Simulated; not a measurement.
Run report: C, single-point calculation

C (P6₃/mmc, 8 atoms in the cell), computed with DFT LDA, scalar-relativistic, plane waves, PAW, PAW set soft_1, no spin polarisation.

The structure derives from an entry of the Crystallography Open Database. Figures and captions count atoms from 1; the log counts them from 0 in places.

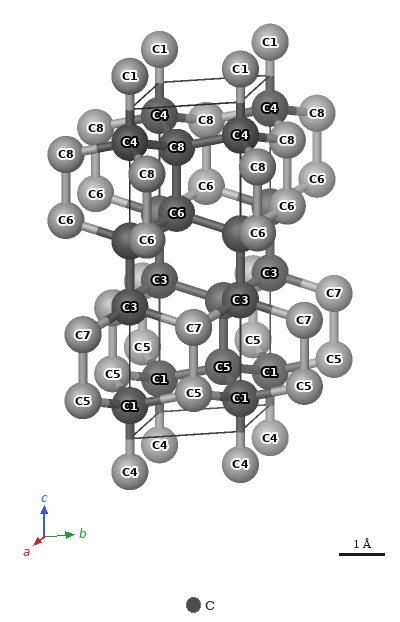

Fig. 1: The structure as given in the input (ball-and-stick view of the cell of the calculation, seen slightly off an axis; neighbours outside the cell are drawn fainter; atoms are numbered from 1 in the order of the input). An atom can appear more than once, as a periodic image.

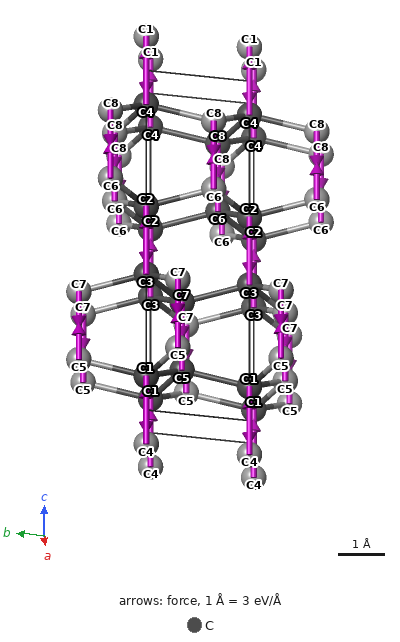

Fig. 2: Forces on the atoms as pink arrows (ball-and-stick view of the cell of the calculation, seen at an oblique angle; neighbours outside the cell are drawn fainter; atoms are numbered from 1 in the order of the input). The largest act on C1, C2, C3, C4 (3.97 eV/Å); C5, C6, C7, C8 (2.53 eV/Å). The geometry is not a stationary point of this energy.

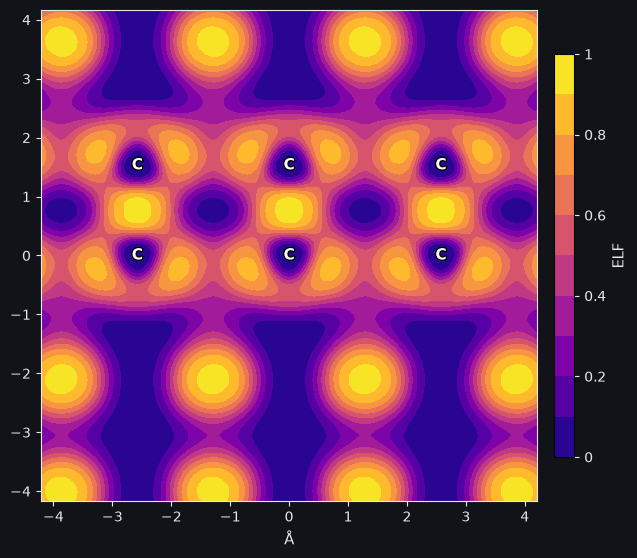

Fig. 3: Electron localisation function on the (100) plane of the conventional cell. C–C (1.53 Å): the ELF peaks at about 0.95 between the atoms (localised, shared-pair bonding). Core electrons are frozen (PAW), so the fields are smoothed inside the atomic spheres.

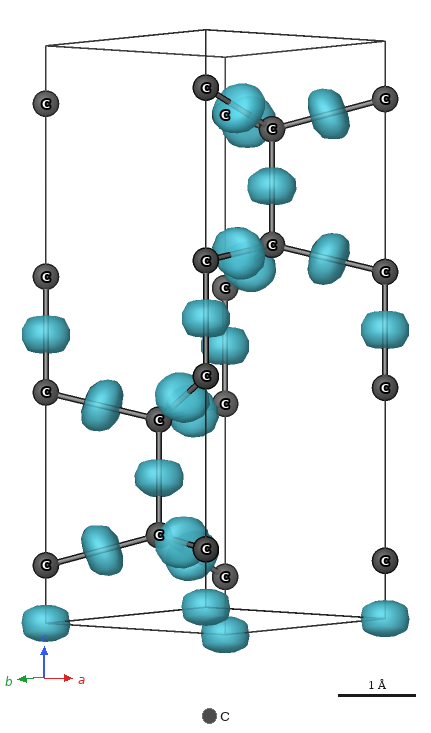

Fig. 4: Isosurface of the electron localisation function at 0.85 (cyan), seen at an oblique angle. Only the valence region is drawn (cores and ρ < 0.01 e/Å³ removed). Sticks mark near contacts. The outline is the cell set on symmetry axes. Profiles from the grid: C–C (1.53 Å): the ELF peaks at about 0.95 between the atoms, as expected for localised, shared-pair bonding.

The input and output of the run follow.

**Input**
```yaml
crystal:
  lattice:
    - [2.5767618147, 0.0, 0.0]
    - [-1.2883809073, 2.231541191, 0.0]
    - [0.0, 0.0, 7.6392674604]
  atoms:
    - { symbol: C, position: [0.0, 0.0, 0.1002408971] }
    - { symbol: C, position: [0.0, 0.0, 0.6002408971] }
    - { symbol: C, position: [0.0, 0.0, 0.3997591029] }
    - { symbol: C, position: [0.0, 0.0, 0.8997591029] }
    - { symbol: C, position: [0.3333333333, 0.6666666667, 0.149865228] }
    - { symbol: C, position: [0.6666666667, 0.3333333333, 0.649865228] }
    - { symbol: C, position: [0.3333333333, 0.6666666667, 0.350134772] }
    - { symbol: C, position: [0.6666666667, 0.3333333333, 0.850134772] }
basis:
  ecutwfc: 520.0
kpoints:
  mp_grid: { grid: [12, 12, 4] }
hamiltonian:
  xc: lda
  pseudopotentials: { kind: paw, paw: { folder: soft_1 } }
scf:
  occupations: { method: gaussian, width: 0.05 }
output:
  forces: true
  stress: true
  eigenvalues: true
  write_density: true
  write_potential: true
  elf: true
  volumetric_format: npy
```

Launched with:
```bash
dft run input.yaml --threads 2 --pin off --max-ram 4096MiB --backend cpu --events-out ev --progress --plain --runs-dir out
```

**Log**
```
Warning: [file] the record states the generating functional pbe (its physics header spells it `PBE`), which answers neither for hamiltonian.xc's functional nor for the lda family's — results may be inconsistent (PPs are generated against a specific XC)
Engine: dft, aarch64-unknown-linux-gnu
Pseudopotentials: kind: paw
Pseudopotential: C, paw, valence charge 4, recommended cutoff 420 eV (normal), [file]
Functional definition: SPW92
  exchange = slater_x
  correlation = pw_c
Crystal: 8 atoms, lattice volume = 43.927 Å³
Basis set: ecut = 520 eV, 1169 PW (Γ)
Bands: 24, of which v1, the nominal top of the filled ones, is band 16 counted from 1 (15 counted from 0)
Symmetry: 24 space group operations
Space group: P63/mmc (ITA 194), of the structure as read, at distance tolerance 3.5e-5 Å
k-points: 57 of 576
Non-local potential: C, projectors of the file, l = 0: 2, l = 1: 2, l = 2: 1
PAW form: soft (Blöchl's): semilocal exchange-correlation on the pseudo side does not see the compensation charge
PAW frozen core: C, regenerated for the run's functional, and the local potential with it (the file was generated under x = pbe(κ = 0.804, μ = 0.2195149727645171), c = pbe(β = 0.06672455060314922))
PAW one-centre angular grid: C, 110 points (default); XC on 64 Gauss nodes
Initial density: superposition of atomic densities (chi_scale 0.1, normalization cell)
Initial wavefunctions: pseudopotential atomic-orbital guess
Functional: x = slater, c = lda
SCF iter   1: F=—  HF=-1944.900695 eV  |F-HF|=—  |Δ(HF+E_count)|=         —  Δρ=1.46e-1  dr2=6.76e0  ethr=3.10e-3  ⟨swp⟩=6.1  Hψ=6536  notcnv=0  defer=4
preconditioner: auto → none  [insulator: Δε(μ)=2.991 eV  Ē_g=17.210 eV  σ=0.050 eV  W_gap=1.00  n_scr=6 (ndim 8)  ℏωp=31.7 eV  f_vac=0.000  D(μ)=0.00/eV (n_scr^D=0)  ε∞_Penn≈4.4]
SCF iter   2: F=—  HF=-1942.325371 eV  |F-HF|=—  |Δ(HF+E_count)|=    2.58e0  Δρ=5.75e-2  dr2=9.53e-1  ethr=3.10e-3  ⟨swp⟩=3.0  Hψ=3299  notcnv=0  defer=138
SCF iter   3: F=—  HF=-1941.964138 eV  |F-HF|=—  |Δ(HF+E_count)|=   3.61e-1  Δρ=4.89e-3  dr2=3.25e-3  ethr=2.98e-3  ⟨swp⟩=2.3  Hψ=2403  notcnv=0  defer=138
SCF iter   4: F=—  HF=-1941.964906 eV  |F-HF|=—  |Δ(HF+E_count)|=   7.69e-4  Δρ=2.23e-4  dr2=1.93e-5  ethr=1.02e-5  ⟨swp⟩=2.6  Hψ=2226  notcnv=0  defer=138
SCF iter   5: F=—  HF=-1941.964908 eV  |F-HF|=—  |Δ(HF+E_count)|=   1.85e-6  Δρ=9.89e-5  dr2=7.69e-6  ethr=6.02e-8  ⟨swp⟩=2.1  Hψ=2195  notcnv=0  defer=138
SCF iter   6: F=-1941.964905 eV  HF=-1941.964905 eV  |F-HF|=2.64e-8  |Δ(HF+E_count)|=   2.64e-6  Δρ=2.63e-5  dr2=6.87e-8  ethr=3.13e-10  ⟨swp⟩=15.4  Hψ=10763  notcnv=0
SCF 1 converged in 6 iterations: F = -1941.964905 eV  dr2 = 6.87e-8
  greatest PAW one-centre occupation: 0.643 electrons in one spin orbital (limit 2), on the C atom at site 6 (counted from 0), in its partial waves of l = 0
SCF converged after 6 iterations
Free energy (F): -1941.964905 eV
Harris-Foulkes:  -1941.964905 eV  (|F-HF|=2.64e-8)
Internal energy: -1941.964905 eV  (E = F + TS)
E sigma→0 (E₀):  -1941.964905 eV
Fermi energy:    15.857007 eV
--- Per-component energies (eV) ---
  E_band       = 149.654804
  E_kinetic    = 727.182635
  E_local      = -437.583354  (includes V_loc(G=0)·N_el)
  E_nonlocal   = 192.796131
  E_hartree    = 103.907960
  E_xc         = -380.739429
  E_vxc        = -471.578812  (∫ρ·V_xc dr)
  E_paw        = -740.576744  (= ΣΔE_a)
  E_vpaw       = -68.976789  (= ΣTr[D̂ρ^β])
  E_aug_tail   = 0.000002  (compensation charges beyond the density's cutoff)
  E_ewald      = -1407.454765
  E_core_change = 0.502660  (= ΣΔE_core)
  E_smearing   = -0.000000  (= −TS)
  E_closure    = 0.000000  (closes the sum)
  Σ components = -1941.964905   (vs F -1941.964905, Δ=0.00e0)
--- Forces (eV/Å), atoms counted from 1 ---
  atom   1  C     -0.00000000     0.00000000    -3.97348416
  atom   2  C     -0.00000000    -0.00000000    -3.97348416
  atom   3  C     -0.00000000     0.00000000     3.97348416
  atom   4  C     -0.00000000    -0.00000000     3.97348416
  atom   5  C     -0.00000000    -0.00000000     2.53005664
  atom   6  C      0.00000000     0.00000000     2.53005664
  atom   7  C     -0.00000000    -0.00000000    -2.53005664
  atom   8  C     -0.00000000     0.00000000    -2.53005664
  max |Σ_I F_I| component: 1.78e-15 eV/Å
--- Stress (GPa, compression-positive) ---
      -37.063816       0.000000       0.000000
        0.000000     -37.063816       0.000000
        0.000000       0.000000      87.715687
  P = ⅓ Tr σ = 4.5294 GPa (45.294 kbar)
--- Band table (eV; the first three rows and the last of 57) ---
  k-point 0: bands = ["-8.0960", "-6.1350", "-6.0034", "-0.7042", "0.4987", "8.7192", "8.9185", "9.6768", "9.6768", "10.8541", "10.8541", "11.2680", "11.2680", "13.1993", "13.1993", "14.9446", "18.6834", "18.6834", "19.3786", "20.0860", "20.0860", "20.1051", "20.1761", "20.8374"]
  k-point 1: bands = ["-7.9687", "-6.9545", "-4.9402", "-2.0199", "2.0138", "6.4632", "9.7675", "9.7675", "10.4541", "10.4541", "11.0928", "11.7603", "11.7603", "12.9749", "12.9749", "14.4483", "18.9089", "18.9089", "19.4155", "19.7911", "19.8983", "19.8983", "20.4668", "20.8013"]
  k-point 2: bands = ["-7.5875", "-7.5875", "-3.5816", "-3.5816", "4.1630", "4.1630", "10.0341", "10.0341", "10.0341", "10.0341", "12.4244", "12.4244", "12.4244", "12.4244", "13.0686", "13.0686", "19.4209", "19.4209", "19.4209", "19.4209", "19.5422", "19.5422", "20.6849", "20.6849"]
  k-point 56: bands = ["-0.9776", "-0.9776", "-0.7893", "-0.7893", "1.6877", "1.6877", "2.8068", "2.8068", "4.4359", "4.4359", "5.0626", "5.0626", "9.3033", "9.3033", "9.4511", "9.4511", "20.3869", "20.3869", "23.6162", "23.6162", "24.5361", "24.5361", "25.8368", "25.8368"]
```

**Key numbers**

- outcome: converged
- space group (tolerance 0.01 Å): P6₃/mmc (194)
- electrons treated: 32
- free energy: −1941.9649 eV
- Fermi energy: 15.857 eV
- gap on the k-point mesh: 1.83 eV
- pressure: 4.53 GPa
- largest force (length of the vector): 3.973 eV/Å
- hardware: 2 threads of Arm Neoverse N1, 98 GiB of memory available, shared host
- wall time: 5.6 s (CPU time 11 s)
- peak memory: 0.32 GiB

Warnings of the run: the PAW datasets were made with another functional.
